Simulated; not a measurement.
# C6H17NSi: a spread of methods and bases

Aim: run C6H17NSi under a spread of inputs, and see what each costs and gives.

The runs use an electronic-structure code, Gaussian basis; the settings change from run to run.

### 1 The geometry

The geometry comes from an earlier relaxation with PBE0-D4 in a triple-zeta def2 set; it is a stationary point, not always the lowest conformer.

SMILES `CC[Si](N)(CC)CC`, 25 atoms, charge 0, spin multiplicity 1.

Atoms are counted from 1 here; the program's logs count them from 0.

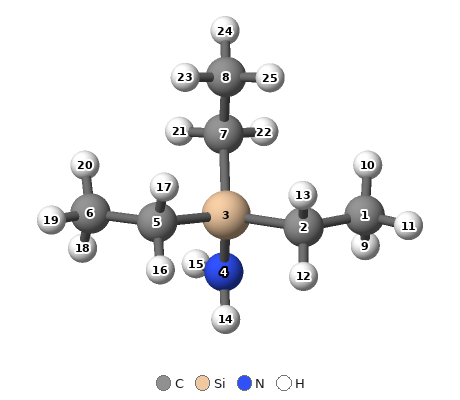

The structure; carbon grey, silicon light orange, nitrogen blue, hydrogen white; atoms are numbered from 1 in the order of the file.

Coordinates:

```
C     1.8540   -1.9829   -1.0310
C     0.7913   -1.7590    0.0401
Si   -0.3187   -0.2757   -0.2685
N    -1.1955   -0.5614   -1.7330
C    -1.4226   -0.0510    1.2416
C    -2.3856    1.1276    1.1408
C     0.6808    1.2875   -0.5616
C     1.5470    1.7008    0.6248
H     1.4011   -2.0729   -2.0213
H     2.5577   -1.1470   -1.0736
H     2.4372   -2.8891   -0.8456
H     0.1492   -2.6450    0.1258
H     1.2573   -1.6449    1.0260
H    -1.7940   -1.3664   -1.8260
H    -1.5675    0.2156   -2.2544
H    -1.9832   -0.9824    1.3899
H    -0.7873    0.0519    2.1298
H    -3.0262    1.0407    0.2584
H    -3.0402    1.2015    2.0135
H    -1.8486    2.0769    1.0575
H    -0.0082    2.0999   -0.8227
H     1.3020    1.1290   -1.4498
H     0.9424    1.8996    1.5140
H     2.1227    2.6061    0.4147
H     2.2617    0.9168    0.8908
```

### 2 wPBEh/def2-SVP

Set apart from the defaults: charge +1, multiplicity 2.

The input, in.yaml:

```yaml
crystal:
  periodic: [false, false, false]
  atoms:
    - {symbol: C, position_ang: [1.853964, -1.982940, -1.030959]}
    - {symbol: C, position_ang: [0.791285, -1.758983, 0.040127]}
    - {symbol: Si, position_ang: [-0.318708, -0.275726, -0.268489]}
    - {symbol: N, position_ang: [-1.195482, -0.561441, -1.732976]}
    - {symbol: C, position_ang: [-1.422616, -0.050952, 1.241581]}
    - {symbol: C, position_ang: [-2.385554, 1.127577, 1.140819]}
    - {symbol: C, position_ang: [0.680755, 1.287502, -0.561590]}
    - {symbol: C, position_ang: [1.546958, 1.700785, 0.624802]}
    - {symbol: H, position_ang: [1.401146, -2.072949, -2.021292]}
    - {symbol: H, position_ang: [2.557676, -1.147043, -1.073627]}
    - {symbol: H, position_ang: [2.437232, -2.889113, -0.845591]}
    - {symbol: H, position_ang: [0.149195, -2.644995, 0.125838]}
    - {symbol: H, position_ang: [1.257258, -1.644861, 1.026020]}
    - {symbol: H, position_ang: [-1.794025, -1.366431, -1.825951]}
    - {symbol: H, position_ang: [-1.567469, 0.215597, -2.254396]}
    - {symbol: H, position_ang: [-1.983220, -0.982388, 1.389853]}
    - {symbol: H, position_ang: [-0.787284, 0.051938, 2.129771]}
    - {symbol: H, position_ang: [-3.026194, 1.040654, 0.258420]}
    - {symbol: H, position_ang: [-3.040236, 1.201524, 2.013513]}
    - {symbol: H, position_ang: [-1.848582, 2.076853, 1.057525]}
    - {symbol: H, position_ang: [-0.008162, 2.099938, -0.822702]}
    - {symbol: H, position_ang: [1.301992, 1.128972, -1.449782]}
    - {symbol: H, position_ang: [0.942401, 1.899562, 1.514020]}
    - {symbol: H, position_ang: [2.122682, 2.606062, 0.414679]}
    - {symbol: H, position_ang: [2.261688, 0.916759, 0.890785]}
basis:
  gaussian: {orbitals: def2-SVP}
total_charge: 1
magnetization: {spin_polarized: true, initial_magnetization: 1}
hamiltonian: {xc: {name: wPBEh}}
output: {forces: true}
```

Launch:

```bash
$ dft run in.yaml --threads 4 --pin off --events-out ev --progress --plain --max-ram 46080MiB --backend cpu
```

Standard output, shortened:

```text
Functional definition: wPBEh
  name "wPBEh"
  cite "Heyd, Scuseria & Ernzerhof, J. Chem. Phys. 118, 8207 (2003) doi:10.1063/1.1564060"
  cite "Krukau, Vydrov, Izmaylov & Scuseria, J. Chem. Phys. 125, 224106 (2006) doi:10.1063/1.2404663"
  cite "Heyd & Scuseria, J. Chem. Phys. 120, 7274 (2004) doi:10.1063/1.1668634"
  cite "Ernzerhof & Perdew, J. Chem. Phys. 109, 3313 (1998) doi:10.1063/1.476928"
  cite "Perdew, Burke & Ernzerhof, Phys. Rev. Lett. 77, 3865 (1996) doi:10.1103/PhysRevLett.77.3865"
  parent pbe
[...]
2067 factors; integrals over basis functions are off by at most 1.5e-3 eV
167 factors; integrals over basis functions are off by at most 2.4e-7 eV
[...]
mean field -15840.17049365 eV, -582.1155287886 hartree, gradient 1.7e-5 eV, S^2 0.758485; 3 other end points of the search recorded, 0 dependent functions left out
[...]
reference -15840.17054519 eV, -582.1155306825 hartree; 37, 36 occupied and 164, 165 virtual orbitals, 2067 factors
Total energy: -15840.17054519 eV, -582.1155306825 hartree
Atom 0 at     1.853964    -1.982940    -1.030959 Å, force    -0.327278     0.545024    -0.114620 eV/Å
Atom 1 at     0.791285    -1.758983     0.040127 Å, force     0.143759    -0.914125     0.002168 eV/Å
Atom 2 at    -0.318708    -0.275726    -0.268489 Å, force     2.325194     0.616582    -0.428970 eV/Å
Atom 3 at    -1.195482    -0.561441    -1.732976 Å, force    -0.706045     0.052363     0.804578 eV/Å
[...]
Atom 9 at     2.557676    -1.147043    -1.073627 Å, force     0.223037     0.139314    -0.022080 eV/Å
Atom 10 at     2.437232    -2.889113    -0.845591 Å, force     0.064528    -0.247024     0.212998 eV/Å
Atom 11 at     0.149195    -2.644995     0.125838 Å, force    -0.203502    -0.184831     0.058961 eV/Å
Atom 12 at     1.257258    -1.644861     1.026020 Å, force    -0.027931     0.202266     0.261736 eV/Å
Atom 13 at    -1.794025    -1.366431    -1.825951 Å, force    -0.191388    -0.715461    -0.375970 eV/Å
Atom 14 at    -1.567469     0.215597    -2.254396 Å, force    -0.033023     0.472466    -0.655759 eV/Å
Atom 15 at    -1.983220    -0.982388     1.389853 Å, force     0.013083    -0.333816    -0.208272 eV/Å
Atom 16 at    -0.787284     0.051938     2.129771 Å, force     0.675152    -0.023830    -0.167262 eV/Å
Atom 17 at    -3.026194     1.040654     0.258420 Å, force    -0.256329     0.001706    -0.078247 eV/Å
Atom 18 at    -3.040236     1.201524     2.013513 Å, force    -0.086482    -0.170207     0.397612 eV/Å
Atom 19 at    -1.848582     2.076853     1.057525 Å, force     0.071232     0.241985     0.072014 eV/Å
Atom 20 at    -0.008162     2.099938    -0.822702 Å, force    -0.158627     0.218635    -0.102426 eV/Å
Atom 21 at     1.301992     1.128972    -1.449782 Å, force     0.117387    -0.120196    -0.245766 eV/Å
Atom 22 at     0.942401     1.899562     1.514020 Å, force    -0.109510     0.118154     0.232628 eV/Å
Atom 23 at     2.122682     2.606062     0.414679 Å, force     0.090266     0.185973    -0.114011 eV/Å
Atom 24 at     2.261688     0.916759     0.890785 Å, force     0.218953    -0.147577     0.066955 eV/Å
Dipole moment:    -0.680620    -0.191500    -0.239077 e Å
```

Run time: 16 s. Hardware: 4 threads of AMD EPYC 7R13, shared host; peak memory 1 GiB.

Largest force 2.444 eV/Å, ⟨S²⟩ 0.758.

### 3 r2SCAN50/6-31G

Set apart from the defaults: charge +1, multiplicity 2, D3(BJ) dispersion.

in.yaml: that of step 2 with these lines changed.

```diff
@@ -29,6 +29,5 @@
 basis:
-  gaussian: {orbitals: def2-SVP}
+  gaussian: {orbitals: 6-31G}
 total_charge: 1
 magnetization: {spin_polarized: true, initial_magnetization: 1}
-hamiltonian: {xc: {name: wPBEh}}
-output: {forces: true}
+hamiltonian: {xc: {name: r2SCAN50}, dispersion: d3bj}
```

Launched as before.

Standard output, shortened:

```text
Warning: the engine holds no damping parameters fitted to this dispersion correction and functional, so the run takes those fitted to r2scan50 beside the three-body term, which d3bj leaves out (hamiltonian.dispersion, under Limitations)
Functional definition: r2SCAN50
  name "r2SCAN50"
  cite "Bursch, Neugebauer, Ehlert & Grimme, J. Chem. Phys. 156, 134105 (2022) doi:10.1063/5.0086040"
  cite "Furness, Kaplan, Ning, Perdew & Sun, J. Phys. Chem. Lett. 11, 8208 (2020) doi:10.1021/acs.jpclett.0c02405"
  cite "Furness, Kaplan, Ning, Perdew & Sun, J. Phys. Chem. Lett. 11, 9248 (2020) doi:10.1021/acs.jpclett.0c03077"
  parent r2scan
[...]
1578 factors; integrals over basis functions are off by at most 1.9e-4 eV
[...]
mean field -15849.55494315 eV, -582.4604009467 hartree, gradient 7.2e-5 eV, S^2 0.767751; 4 other end points of the search recorded, 0 dependent functions left out
reference -15849.55494929 eV, -582.4604011723 hartree; 37, 36 occupied and 73, 74 virtual orbitals, 1578 factors
Total energy: -15849.81695917 eV, -582.4700298578 hartree
```

It took 15 s on 4 threads of AMD EPYC 7R13, shared host; peak memory 0.66 GiB.

⟨S²⟩ 0.768.

### 4 RPBE/def2-mTZVP

Set apart from the defaults: charge +1, multiplicity 2, D3(BJ) dispersion.

in.yaml: that of step 3 with these lines changed.

```diff
@@ -29,5 +29,6 @@
 basis:
-  gaussian: {orbitals: 6-31G}
+  gaussian: {orbitals: def2-mTZVP}
 total_charge: 1
 magnetization: {spin_polarized: true, initial_magnetization: 1}
-hamiltonian: {xc: {name: r2SCAN50}, dispersion: d3bj}
+hamiltonian: {xc: {name: RPBE}, dispersion: d3bj}
+output: {forces: true}
```

Same command.

Standard output, shortened:

```text
Functional definition: RPBE
  name "RPBE"
  cite "Hammer, Hansen & Nørskov, Phys. Rev. B 59, 7413 (1999) doi:10.1103/PhysRevB.59.7413"
  cite "Perdew, Burke & Ernzerhof, Phys. Rev. Lett. 77, 3865 (1996) doi:10.1103/PhysRevLett.77.3865"
[...]
2204 factors; their error is unknown
[...]
mean field -15862.38198915 eV, -582.9317861925 hartree, gradient 2.9e-5 eV, S^2 0.752920; 6 other end points of the search recorded, 0 dependent functions left out
[...]
reference -15862.38204795 eV, -582.9317883534 hartree; 37, 36 occupied and 169, 170 virtual orbitals, 2204 factors
Total energy: -15865.29322647 eV, -583.0387721908 hartree
Atom 0 at     1.853964    -1.982940    -1.030959 Å, force    -0.231444     0.656115    -0.360974 eV/Å
Atom 1 at     0.791285    -1.758983     0.040127 Å, force     0.054130    -1.032218     0.351757 eV/Å
[...]
Atom 15 at    -1.983220    -0.982388     1.389853 Å, force     0.029139    -0.277211    -0.244616 eV/Å
Atom 16 at    -0.787284     0.051938     2.129771 Å, force     0.568683     0.001856    -0.202143 eV/Å
Atom 17 at    -3.026194     1.040654     0.258420 Å, force    -0.221561    -0.016317    -0.052012 eV/Å
Atom 18 at    -3.040236     1.201524     2.013513 Å, force    -0.063564    -0.182776     0.391045 eV/Å
Atom 19 at    -1.848582     2.076853     1.057525 Å, force     0.064156     0.183576     0.081869 eV/Å
Atom 20 at    -0.008162     2.099938    -0.822702 Å, force    -0.124327     0.164841    -0.058433 eV/Å
Atom 21 at     1.301992     1.128972    -1.449782 Å, force     0.082699    -0.140217    -0.173999 eV/Å
Atom 22 at     0.942401     1.899562     1.514020 Å, force    -0.106835     0.104299     0.179253 eV/Å
Atom 23 at     2.122682     2.606062     0.414679 Å, force     0.070679     0.170109    -0.131956 eV/Å
Atom 24 at     2.261688     0.916759     0.890785 Å, force     0.178343    -0.128558     0.034449 eV/Å
Dipole moment:    -0.607403    -0.165699    -0.167208 e Å
```

Wall time 15 s (4 threads of AMD EPYC 7R13, shared host); peak memory 0.57 GiB.

Largest force 2.208 eV/Å, ⟨S²⟩ 0.753.

### 5 PBE-QIDH/cc-pVDZ

Set apart from the defaults: atoms shaken by 0.03 Å.

The input, in.yaml:

```yaml
crystal:
  periodic: [false, false, false]
  atoms:
    - {symbol: C, position_ang: [1.810630, -1.993703, -1.036981]}
    - {symbol: C, position_ang: [0.853638, -1.809865, -0.007306]}
    - {symbol: Si, position_ang: [-0.308569, -0.296897, -0.267590]}
    - {symbol: N, position_ang: [-1.174520, -0.586810, -1.696473]}
    - {symbol: C, position_ang: [-1.402901, -0.023884, 1.173879]}
    - {symbol: C, position_ang: [-2.351327, 1.136567, 1.153399]}
    - {symbol: C, position_ang: [0.675019, 1.250959, -0.567143]}
    - {symbol: C, position_ang: [1.541936, 1.703329, 0.587896]}
    - {symbol: H, position_ang: [1.447415, -2.090045, -1.990079]}
    - {symbol: H, position_ang: [2.582812, -1.198477, -1.086983]}
    - {symbol: H, position_ang: [2.490204, -2.914764, -0.826801]}
    - {symbol: H, position_ang: [0.176942, -2.569886, 0.127528]}
    - {symbol: H, position_ang: [1.277253, -1.622032, 1.030617]}
    - {symbol: H, position_ang: [-1.802140, -1.372740, -1.799383]}
    - {symbol: H, position_ang: [-1.616328, 0.229102, -2.321704]}
    - {symbol: H, position_ang: [-1.987492, -1.026089, 1.352692]}
    - {symbol: H, position_ang: [-0.805701, 0.041962, 2.143977]}
    - {symbol: H, position_ang: [-2.995461, 1.030114, 0.269276]}
    - {symbol: H, position_ang: [-3.076920, 1.210974, 2.046986]}
    - {symbol: H, position_ang: [-1.903091, 2.062160, 1.084375]}
    - {symbol: H, position_ang: [-0.004565, 2.088147, -0.801707]}
    - {symbol: H, position_ang: [1.265693, 1.145463, -1.434061]}
    - {symbol: H, position_ang: [0.917568, 1.893156, 1.474263]}
    - {symbol: H, position_ang: [2.178822, 2.615585, 0.412193]}
    - {symbol: H, position_ang: [2.241383, 0.925945, 0.928313]}
basis:
  gaussian: {orbitals: cc-pVDZ}
hamiltonian: {xc: {name: PBE-QIDH}}
output: {forces: true}
```

Launched as before.

Standard output, shortened:

```text
Functional definition: PBE-QIDH
  name "PBE-QIDH"
  cite "Brémond, Sancho-García, Pérez-Jiménez & Adamo, J. Chem. Phys. 141, 031101 (2014) doi:10.1063/1.4890314"
  cite "Perdew, Burke & Ernzerhof, Phys. Rev. Lett. 77, 3865 (1996) doi:10.1103/PhysRevLett.77.3865"
[...]
1836 factors; integrals over basis functions are off by at most 1.3e-3 eV
[...]
mean field -15837.31062223 eV, -582.0104304524 hartree, gradient 2.3e-6 eV, S^2 0.000000; 0 other end points of the search recorded, 0 dependent functions left out
12 core orbitals not correlated: weight in the atoms' cores, before any rotation towards them, 1.000 or more for the frozen orbitals, at most 0.000 for the correlated occupied ones
reference -15837.31063695 eV, -582.0104309931 hartree; 25, 25 occupied and 164, 164 virtual orbitals, 1836 factors
second order -35.49109437 eV of doubles, -0.00000000 eV of singles
[...]
Atom 15 at    -1.987492    -1.026089     1.352692 Å, force     0.781799     1.632981    -0.416524 eV/Å
Atom 16 at    -0.805701     0.041962     2.143977 Å, force    -0.268026    -0.130805    -1.048222 eV/Å
Atom 17 at    -2.995461     1.030114     0.269276 Å, force    -0.149309     0.188301    -0.040753 eV/Å
Atom 18 at    -3.076920     1.210974     2.046986 Å, force     1.151508    -0.382459    -1.110478 eV/Å
Atom 19 at    -1.903091     2.062160     1.084375 Å, force     1.501935     2.412806    -0.196275 eV/Å
Atom 20 at    -0.004565     2.088147    -0.801707 Å, force    -0.192336    -0.157666    -0.061456 eV/Å
Atom 21 at     1.265693     1.145463    -1.434061 Å, force     0.972915    -0.357903    -1.508201 eV/Å
Atom 22 at     0.917568     1.893156     1.474263 Å, force     0.048087     0.240110    -0.027524 eV/Å
Atom 23 at     2.178822     2.615585     0.412193 Å, force    -0.724189    -0.653595    -0.093381 eV/Å
Atom 24 at     2.241383     0.925945     0.928313 Å, force     0.063459    -0.122185    -0.193863 eV/Å
Dipole moment:    -0.236702     0.022558    -0.065606 e Å
```

It took 17 s on 4 threads of AMD EPYC 7R13, shared host; peak memory 0.8 GiB.

Largest force 5.867 eV/Å, dipole 1.18 D.

### 6 r2SCAN/def2-SVP

This run has coordinates scaled by 0.92.

The input, in.yaml:

```yaml
crystal:
  periodic: [false, false, false]
  atoms:
    - {symbol: C, position_ang: [1.705647, -1.824305, -0.948482]}
    - {symbol: C, position_ang: [0.727982, -1.618264, 0.036917]}
    - {symbol: Si, position_ang: [-0.293211, -0.253668, -0.247010]}
    - {symbol: N, position_ang: [-1.099843, -0.516526, -1.594338]}
    - {symbol: C, position_ang: [-1.308807, -0.046875, 1.142254]}
    - {symbol: C, position_ang: [-2.194710, 1.037371, 1.049554]}
    - {symbol: C, position_ang: [0.626295, 1.184502, -0.516663]}
    - {symbol: C, position_ang: [1.423202, 1.564723, 0.574818]}
    - {symbol: H, position_ang: [1.289054, -1.907113, -1.859588]}
    - {symbol: H, position_ang: [2.353062, -1.055279, -0.987737]}
    - {symbol: H, position_ang: [2.242253, -2.657984, -0.777944]}
    - {symbol: H, position_ang: [0.137260, -2.433395, 0.115771]}
    - {symbol: H, position_ang: [1.156677, -1.513272, 0.943938]}
    - {symbol: H, position_ang: [-1.650503, -1.257116, -1.679875]}
    - {symbol: H, position_ang: [-1.442072, 0.198350, -2.074044]}
    - {symbol: H, position_ang: [-1.824562, -0.903797, 1.278665]}
    - {symbol: H, position_ang: [-0.724301, 0.047783, 1.959389]}
    - {symbol: H, position_ang: [-2.784098, 0.957402, 0.237746]}
    - {symbol: H, position_ang: [-2.797017, 1.105402, 1.852432]}
    - {symbol: H, position_ang: [-1.700695, 1.910705, 0.972923]}
    - {symbol: H, position_ang: [-0.007509, 1.931943, -0.756886]}
    - {symbol: H, position_ang: [1.197833, 1.038654, -1.333799]}
    - {symbol: H, position_ang: [0.867009, 1.747597, 1.392899]}
    - {symbol: H, position_ang: [1.952868, 2.397577, 0.381505]}
    - {symbol: H, position_ang: [2.080753, 0.843419, 0.819522]}
basis:
  gaussian: {orbitals: def2-SVP}
hamiltonian: {xc: {name: r2SCAN}}
output: {forces: true}
```

Same command.

Standard output, shortened:

```text
Functional definition: r2SCAN
  name "r2SCAN"
  cite "Furness, Kaplan, Ning, Perdew & Sun, J. Phys. Chem. Lett. 11, 8208 (2020) doi:10.1021/acs.jpclett.0c02405"
  cite "Furness, Kaplan, Ning, Perdew & Sun, J. Phys. Chem. Lett. 11, 9248 (2020) doi:10.1021/acs.jpclett.0c03077"
  parent r2scan
[...]
2302 factors; their error is unknown
[...]
mean field -15849.21020835 eV, -582.4477321765 hartree, gradient 3.1e-5 eV, S^2 0.000000; 0 other end points of the search recorded, 0 dependent functions left out
[...]
reference -15849.21022139 eV, -582.4477326557 hartree; 37, 37 occupied and 164, 164 virtual orbitals, 2302 factors
Total energy: -15849.21022139 eV, -582.4477326557 hartree
Atom 0 at     1.705647    -1.824305    -0.948482 Å, force     0.323728    -0.252246    -0.123032 eV/Å
Atom 1 at     0.727982    -1.618264     0.036917 Å, force    -0.212488     0.355007     0.183035 eV/Å
[...]
Atom 15 at    -1.824562    -0.903797     1.278665 Å, force    -2.014524    -3.633857     0.610705 eV/Å
Atom 16 at    -0.724301     0.047783     1.959389 Å, force     2.424671     0.241501     3.412828 eV/Å
Atom 17 at    -2.784098     0.957402     0.237746 Å, force    -2.563019    -0.194069    -3.421238 eV/Å
Atom 18 at    -2.797017     1.105402     1.852432 Å, force    -2.657917     0.460517     3.330897 eV/Å
Atom 19 at    -1.700695     1.910705     0.972923 Å, force     1.934758     3.785118    -0.332490 eV/Å
Atom 20 at    -0.007509     1.931943    -0.756886 Å, force    -2.647953     3.060928    -1.147547 eV/Å
Atom 21 at     1.197833     1.038654    -1.333799 Å, force     2.266777    -0.588102    -3.512121 eV/Å
Atom 22 at     0.867009     1.747597     1.392899 Å, force    -2.204177     0.813114     3.559326 eV/Å
Atom 23 at     1.952868     2.397577     0.381505 Å, force     2.343180     3.540578    -0.630167 eV/Å
Atom 24 at     2.080753     0.843419     0.819522 Å, force     2.843996    -2.960022     1.172697 eV/Å
Dipole moment:    -0.190854    -0.000377    -0.055550 e Å
```

Run time: 5.5 s. Hardware: 4 threads of AMD EPYC 7R13, shared host; peak memory 0.41 GiB.

Largest force 5.394 eV/Å, dipole 0.95 D.

### 7 BHLYP/def2-mTZVPP

Options: coordinates scaled by 1.12, D4 dispersion, relativity set to none.

The input, in.yaml:

```yaml
crystal:
  periodic: [false, false, false]
  atoms:
    - {symbol: C, position_ang: [2.076440, -2.220893, -1.154674]}
    - {symbol: C, position_ang: [0.886239, -1.970061, 0.044943]}
    - {symbol: Si, position_ang: [-0.356953, -0.308813, -0.300708]}
    - {symbol: N, position_ang: [-1.338940, -0.628814, -1.940933]}
    - {symbol: C, position_ang: [-1.593330, -0.057066, 1.390570]}
    - {symbol: C, position_ang: [-2.671821, 1.262886, 1.277718]}
    - {symbol: C, position_ang: [0.762445, 1.442002, -0.628981]}
    - {symbol: C, position_ang: [1.732593, 1.904880, 0.699778]}
    - {symbol: H, position_ang: [1.569283, -2.321703, -2.263847]}
    - {symbol: H, position_ang: [2.864597, -1.284688, -1.202463]}
    - {symbol: H, position_ang: [2.729699, -3.235807, -0.947062]}
    - {symbol: H, position_ang: [0.167099, -2.962394, 0.140939]}
    - {symbol: H, position_ang: [1.408129, -1.842245, 1.149142]}
    - {symbol: H, position_ang: [-2.009308, -1.530403, -2.045065]}
    - {symbol: H, position_ang: [-1.755565, 0.241469, -2.524923]}
    - {symbol: H, position_ang: [-2.221206, -1.100275, 1.556636]}
    - {symbol: H, position_ang: [-0.881758, 0.058170, 2.385344]}
    - {symbol: H, position_ang: [-3.389337, 1.165533, 0.289430]}
    - {symbol: H, position_ang: [-3.405064, 1.345707, 2.255134]}
    - {symbol: H, position_ang: [-2.070412, 2.326076, 1.184428]}
    - {symbol: H, position_ang: [-0.009141, 2.351931, -0.921427]}
    - {symbol: H, position_ang: [1.458231, 1.264448, -1.623755]}
    - {symbol: H, position_ang: [1.055489, 2.127509, 1.695703]}
    - {symbol: H, position_ang: [2.377404, 2.918790, 0.464441]}
    - {symbol: H, position_ang: [2.533090, 1.026771, 0.997679]}
basis:
  gaussian: {orbitals: def2-mTZVPP}
hamiltonian: {xc: {name: BHLYP}, dispersion: d4, pseudopotentials: {relativity: none}}
output: {forces: true}
```

Launched as before.

Standard output, shortened:

```text
Functional definition: BHLYP
  name "BHLYP"
  cite "Becke, J. Chem. Phys. 98, 1372 (1993) doi:10.1063/1.464304"
  cite "Becke, Phys. Rev. A 38, 3098 (1988) doi:10.1103/PhysRevA.38.3098"
  cite "Lee, Yang & Parr, Phys. Rev. B 37, 785 (1988) doi:10.1103/PhysRevB.37.785"
[...]
2333 factors; integrals over basis functions are off by at most 1.2e-3 eV
[...]
mean field -15859.20205726 eV, -582.8149258509 hartree, gradient 7.3e-5 eV, S^2 0.000000; 0 other end points of the search recorded, 0 dependent functions left out
[...]
reference -15859.20230835 eV, -582.8149350786 hartree; 37, 37 occupied and 213, 213 virtual orbitals, 2333 factors
Total energy: -15859.87936786 eV, -582.8398165564 hartree
Atom 0 at     2.076440    -2.220893    -1.154674 Å, force     0.264704     0.062934    -0.394085 eV/Å
[...]
Atom 15 at    -2.221206    -1.100275     1.556636 Å, force     1.620727     2.927629    -0.494811 eV/Å
Atom 16 at    -0.881758     0.058170     2.385344 Å, force    -1.965372    -0.193371    -2.745014 eV/Å
Atom 17 at    -3.389337     1.165533     0.289430 Å, force     2.082420     0.153169     2.753195 eV/Å
Atom 18 at    -3.405064     1.345707     2.255134 Å, force     2.129417    -0.357418    -2.683724 eV/Å
Atom 19 at    -2.070412     2.326076     1.184428 Å, force    -1.564387    -3.050984     0.269222 eV/Å
Atom 20 at    -0.009141     2.351931    -0.921427 Å, force     2.131608    -2.470295     0.921892 eV/Å
Atom 21 at     1.458231     1.264448    -1.623755 Å, force    -1.825664     0.479427     2.826007 eV/Å
Atom 22 at     1.055489     2.127509     1.695703 Å, force     1.782072    -0.653052    -2.869827 eV/Å
Atom 23 at     2.377404     2.918790     0.464441 Å, force    -1.876688    -2.846041     0.518986 eV/Å
Atom 24 at     2.533090     1.026771     0.997679 Å, force    -2.290747     2.385925    -0.940625 eV/Å
Dipole moment:    -0.112818     0.020774     0.029248 e Å
```

Run time: 7 s. Hardware: 4 threads of AMD EPYC 7R13, shared host; peak memory 0.9 GiB.

Largest force 4.211 eV/Å, dipole 0.57 D.

[end of part 1 of 2]
